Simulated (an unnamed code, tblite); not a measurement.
**[9]cycloparaphenylene (C54H36): spin states and exact exchange**

Is the singlet the ground state of [9]cycloparaphenylene (C54H36)? Other spin states are computed and compared level by level.

Method: as each input shows; program: unnamed code, Gaussian basis.

Levels to be run: triplet, at the geometry of the singlet (GFN1-xTB, GFN2-xTB, PBE0-D4/def2-SVP, PBE-D4/def2-SVP); the singlet's energies come from earlier runs.

1 further run of the same task is left out (it didn't finish).

## Step 1: The relaxed structure

The geometry is that of the singlet, from an earlier relaxation (PBE-D4/def2-SVP).

90 atoms, charge 0, spin multiplicity 1.

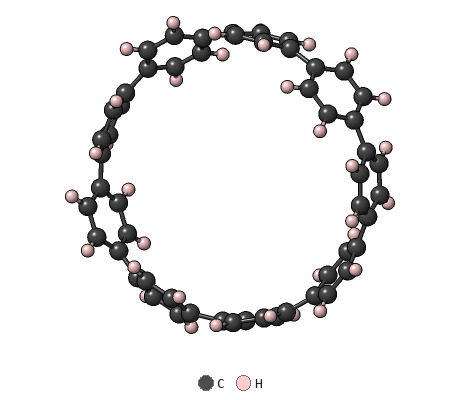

The geometry (carbon dark grey, hydrogen pink).

## Step 2: Triplet at the fixed geometry, GFN1-xTB

Tight binding, by tblite at 300 K electronic temperature and without a spin-polarisation term:

```python
tblite.interface.Calculator('GFN1-xTB', numbers, positions, charge=0, uhf=2).singlepoint()
```

Energy -3628.9316 eV.

## Step 3: Triplet at the fixed geometry, GFN2-xTB

Tight binding, by tblite at 300 K electronic temperature and without a spin-polarisation term:

```python
tblite.interface.Calculator('GFN2-xTB', numbers, positions, charge=0, uhf=2).singlepoint()
```

Energy -3640.5842 eV.

## Step 4: Triplet at the fixed geometry, PBE0-D4/def2-SVP

in.yaml reads:

```yaml
crystal:
  periodic: [false, false, false]
  atoms:
    - {symbol: C, position_ang: [6.491084, -0.244086, 1.312047]}
    - {symbol: C, position_ang: [6.311292, -1.627311, 1.219876]}
    - {symbol: C, position_ang: [5.857178, -2.230677, 0.020994]}
    - {symbol: C, position_ang: [5.811987, -1.406022, -1.128352]}
    - {symbol: C, position_ang: [5.997460, -0.024404, -1.038511]}
    - {symbol: C, position_ang: [6.232767, 0.603609, 0.207168]}
    - {symbol: C, position_ang: [5.899504, 2.038962, 0.363218]}
    - {symbol: C, position_ang: [5.188805, 2.448844, 1.515593]}
    - {symbol: C, position_ang: [4.435970, 3.623824, 1.522567]}
    - {symbol: C, position_ang: [4.355949, 4.457741, 0.381285]}
    - {symbol: C, position_ang: [5.239875, 4.155117, -0.684797]}
    - {symbol: C, position_ang: [5.987746, 2.973398, -0.696974]}
    - {symbol: C, position_ang: [3.204722, 5.381579, 0.230844]}
    - {symbol: C, position_ang: [2.395469, 5.755958, 1.331480]}
    - {symbol: C, position_ang: [1.071112, 6.163977, 1.153453]}
    - {symbol: C, position_ang: [0.491427, 6.242914, -0.136230]}
    - {symbol: C, position_ang: [1.379100, 6.118816, -1.232853]}
    - {symbol: C, position_ang: [2.695489, 5.688611, -1.054842]}
    - {symbol: C, position_ang: [-0.977778, 6.145862, -0.308401]}
    - {symbol: C, position_ang: [-1.903410, 6.438177, 0.724092]}
    - {symbol: C, position_ang: [-3.199045, 5.910361, 0.710973]}
    - {symbol: C, position_ang: [-3.638649, 5.060403, -0.334518]}
    - {symbol: C, position_ang: [-2.782185, 4.946791, -1.455648]}
    - {symbol: C, position_ang: [-1.491647, 5.473663, -1.443116]}
    - {symbol: C, position_ang: [-4.756839, 4.098493, -0.184291]}
    - {symbol: C, position_ang: [-5.138079, 3.637855, 1.099574]}
    - {symbol: C, position_ang: [-5.791226, 2.414727, 1.267809]}
    - {symbol: C, position_ang: [-6.078193, 1.576256, 0.162727]}
    - {symbol: C, position_ang: [-5.912884, 2.149961, -1.121551]}
    - {symbol: C, position_ang: [-5.279122, 3.383239, -1.289840]}
    - {symbol: C, position_ang: [-6.232339, 0.109505, 0.314832]}
    - {symbol: C, position_ang: [-6.677318, -0.737615, -0.730683]}
    - {symbol: C, position_ang: [-6.373201, -2.103209, -0.740601]}
    - {symbol: C, position_ang: [-5.608991, -2.695866, 0.295270]}
    - {symbol: C, position_ang: [-5.352677, -1.888779, 1.429456]}
    - {symbol: C, position_ang: [-5.654716, -0.527923, 1.438828]}
    - {symbol: C, position_ang: [-4.851530, -3.959075, 0.127550]}
    - {symbol: C, position_ang: [-4.247390, -4.616250, 1.227130]}
    - {symbol: C, position_ang: [-3.143635, -5.453738, 1.053919]}
    - {symbol: C, position_ang: [-2.597268, -5.699595, -0.229669]}
    - {symbol: C, position_ang: [-3.362390, -5.249312, -1.333427]}
    - {symbol: C, position_ang: [-4.452536, -4.392778, -1.160186]}
    - {symbol: C, position_ang: [-1.181845, -6.120246, -0.375018]}
    - {symbol: C, position_ang: [-0.433145, -6.672841, 0.694339]}
    - {symbol: C, position_ang: [0.964087, -6.614588, 0.710871]}
    - {symbol: C, position_ang: [1.685334, -6.011757, -0.348059]}
    - {symbol: C, position_ang: [0.947356, -5.662953, -1.503394]}
    - {symbol: C, position_ang: [-0.447182, -5.713103, -1.514684]}
    - {symbol: C, position_ang: [3.054475, -5.467970, -0.188604]}
    - {symbol: C, position_ang: [3.432739, -4.914806, 1.057352]}
    - {symbol: C, position_ang: [4.462399, -3.975248, 1.148847]}
    - {symbol: C, position_ang: [5.169371, -3.544389, 0.000962]}
    - {symbol: C, position_ang: [4.935849, -4.263275, -1.197475]}
    - {symbol: C, position_ang: [3.901793, -5.199254, -1.291285]}
    - {symbol: H, position_ang: [6.774695, 0.196382, 2.280375]}
    - {symbol: H, position_ang: [6.461115, -2.245229, 2.118413]}
    - {symbol: H, position_ang: [5.484531, -1.829584, -2.089195]}
    - {symbol: H, position_ang: [5.810027, 0.593570, -1.929357]}
    - {symbol: H, position_ang: [5.106734, 1.763992, 2.372478]}
    - {symbol: H, position_ang: [3.789554, 3.820467, 2.389525]}
    - {symbol: H, position_ang: [5.294191, 4.823792, -1.557025]}
    - {symbol: H, position_ang: [6.605024, 2.739264, -1.578100]}
    - {symbol: H, position_ang: [2.774010, 5.633369, 2.357084]}
    - {symbol: H, position_ang: [0.442217, 6.310133, 2.044313]}
    - {symbol: H, position_ang: [1.007494, 6.269014, -2.257410]}
    - {symbol: H, position_ang: [3.302411, 5.478720, -1.947847]}
    - {symbol: H, position_ang: [-1.585091, 7.039692, 1.589219]}
    - {symbol: H, position_ang: [-3.861195, 6.111660, 1.566821]}
    - {symbol: H, position_ang: [-3.076935, 4.314551, -2.305048]}
    - {symbol: H, position_ang: [-0.824642, 5.234168, -2.283245]}
    - {symbol: H, position_ang: [-4.812772, 4.187352, 1.995482]}
    - {symbol: H, position_ang: [-5.994214, 2.061721, 2.289844]}
    - {symbol: H, position_ang: [-6.176573, 1.568165, -2.017322]}
    - {symbol: H, position_ang: [-5.101372, 3.749450, -2.311929]}
    - {symbol: H, position_ang: [-7.217325, -0.309453, -1.588876]}
    - {symbol: H, position_ang: [-6.683462, -2.708828, -1.605781]}
    - {symbol: H, position_ang: [-4.778470, -2.299222, 2.271999]}
    - {symbol: H, position_ang: [-5.305654, 0.075820, 2.288359]}
    - {symbol: H, position_ang: [-4.585578, -4.394605, 2.250297]}
    - {symbol: H, position_ang: [-2.628268, -5.831684, 1.949137]}
    - {symbol: H, position_ang: [-3.042996, -5.492536, -2.357637]}
    - {symbol: H, position_ang: [-4.927967, -3.960440, -2.053247]}
    - {symbol: H, position_ang: [-0.954661, -7.096573, 1.565725]}
    - {symbol: H, position_ang: [1.505288, -6.987441, 1.594234]}
    - {symbol: H, position_ang: [1.466310, -5.206946, -2.359402]}
    - {symbol: H, position_ang: [-0.974171, -5.295047, -2.383961]}
    - {symbol: H, position_ang: [2.815356, -5.111322, 1.946637]}
    - {symbol: H, position_ang: [4.621013, -3.463240, 2.109332]}
    - {symbol: H, position_ang: [5.531990, -4.036018, -2.094476]}
    - {symbol: H, position_ang: [3.704267, -5.684733, -2.259471]}
basis:
  gaussian: {orbitals: def2-SVP, fitting: {mean_field: def2-universal-jkfit}}
magnetization: {spin_polarized: true, initial_magnetization: 2}
hamiltonian: {xc: pbe0, dispersion: d4}
scf: {omitted_lower_state_checks: [starts]}
output: {orbitals: {seedname: orbitals}}
```

Command:

```bash
dft run in.yaml --threads 4 --pin off --events-out ev --progress --plain --max-ram 46080MiB --backend cuda --devices 0, --max-vram 37GiB
```

What it wrote:

```text
Functional definition: PBE0
  name "PBE0"
  cite "Adamo & Barone, J. Chem. Phys. 110, 6158 (1999) doi:10.1063/1.478522"
  cite "Perdew, Burke & Ernzerhof, Phys. Rev. Lett. 77, 3865 (1996) doi:10.1103/PhysRevLett.77.3865"
  parent pbe
  parameter a = 0.25
  parameter kappa = 0.804
  parameter beta = 0.06672455060314922
  exchange = (1 - a)*pbe_x(kappa = kappa, mu = beta*pi^2/3) + a*exact_x
  correlation = pbe_c(beta = beta)
these checks for a lower state are left out or cut short: starts
4698 factors; integrals over basis functions are off by at most 2.1e-1 eV
mean field evaluation 1: about -56438.2053 eV, gradient 8.0e1 eV
mean field evaluation 2: about -56444.8899 eV, gradient 7.5e1 eV
mean field evaluation 4: about -56474.3619 eV, gradient 4.0e0 eV
mean field evaluation 8: about -56474.4620 eV, gradient 5.0e-1 eV
mean field evaluation 16: about -56474.5207 eV, gradient 9.2e-2 eV
mean field evaluation 32: about -56474.5213 eV, gradient 2.4e-4 eV
mean field -56474.52132741 eV, -2075.4003789768 hartree, gradient 8.1e-6 eV, S^2 2.027709; 0 other end points of the search recorded, 0 dependent functions left out
reference -56474.52141644 eV, -2075.4003822487 hartree; 181, 179 occupied and 755, 757 virtual orbitals, 4698 factors
Total energy: -56477.97275522 eV, -2075.5272166094 hartree
Checks for a lower state left out: starts
```

Wall time 52 s (1 × H100 (card shared with other runs) with 4 threads of AMD EPYC 7R13, shared host); peak host memory 1.8 GiB.

From the report: HOMO -3.13 eV, LUMO -4.51 eV (over both spins; with the spin held, an empty level of the minority spin lies below the top filled one); ⟨S²⟩ 2.028 (pure: 2.00).

## Step 5: Triplet at the fixed geometry, PBE-D4/def2-SVP

start.molden holds the orbitals of an earlier run on this state, given as this run's starting guess.

Edit in.yaml of step 4 so:

```diff
@@ -94,5 +94,5 @@
 basis:
-  gaussian: {orbitals: def2-SVP, fitting: {mean_field: def2-universal-jkfit}}
+  gaussian: {orbitals: def2-SVP, fitting: {mean_field: def2-universal-jkfit}, initial_orbitals: start.molden}
 magnetization: {spin_polarized: true, initial_magnetization: 2}
-hamiltonian: {xc: pbe0, dispersion: d4}
+hamiltonian: {xc: pbe, dispersion: d4}
 scf: {omitted_lower_state_checks: [starts]}
```

Launched as before.

What it wrote:

```text
Functional definition: PBE
  name "PBE"
  cite "Perdew, Burke & Ernzerhof, Phys. Rev. Lett. 77, 3865 (1996) doi:10.1103/PhysRevLett.77.3865"
  parent pbe
  parameter kappa = 0.804
  parameter beta = 0.06672455060314922
  exchange = pbe_x(kappa = kappa, mu = beta*pi^2/3)
  correlation = pbe_c(beta = beta)
these checks for a lower state are left out or cut short: starts
4698 factors; integrals over basis functions are off by at most 2.1e-1 eV
mean field evaluation 1: about -56469.0922 eV, gradient 1.3e1 eV
mean field evaluation 2: about -56469.8040 eV, gradient 8.1e-1 eV
mean field evaluation 4: about -56469.8664 eV, gradient 3.0e-1 eV
mean field evaluation 8: about -56469.8731 eV, gradient 2.0e-3 eV
mean field evaluation 16: about -56469.8731 eV, gradient 6.1e-6 eV
mean field -56469.87307600 eV, -2075.2295588883 hartree, gradient 6.1e-6 eV, S^2 2.001429; 0 other end points of the search recorded, 0 dependent functions left out
reference -56469.87318668 eV, -2075.2295629556 hartree; 181, 179 occupied and 755, 757 virtual orbitals, 4698 factors
Total energy: -56473.86633935 eV, -2075.3763086097 hartree
Checks for a lower state left out: starts
```

Run time: 27 s. Hardware: 1 × H100 (card shared with other runs) with 4 threads of AMD EPYC 7R13, shared host; peak host memory 1.8 GiB.

HOMO -2.84 eV, LUMO -4.69 eV (over both spins; with the spin held, an empty level of the minority spin lies below the top filled one); ⟨S²⟩ 2.001 (pure: 2.00).

## Step 6: Triplet less singlet, vertical

The singlet's energies are those of its earlier runs, whose logs aren't repeated here.

| level | triplet less singlet, vertical (kJ/mol) | time |
| --- | --- | --- |
| GFN1-xTB | +198.5 | – |
| GFN2-xTB | +200.2 | – |
| PBE-D4/def2-SVP | +185.8 | 37 s |
| PBE0-D4/def2-SVP | +241.7 | 59 s |

Times add the two runs. Tight binding without a spin term can't rank spin states.

## Step 7: Results

| quantity | value |
| --- | --- |
| triplet less singlet, vertical, functionals in def2-SVP | +185.8 (PBE-D4) to +241.7 kJ/mol (PBE0-D4) |

**Reading.** All functionals put the triplet above the singlet, over a spread of 55.9 kJ/mol. The checks for a lower triplet were left out, so another state of that spin may lie lower. These are electronic energies, without zero-point motion, entropy or surroundings.
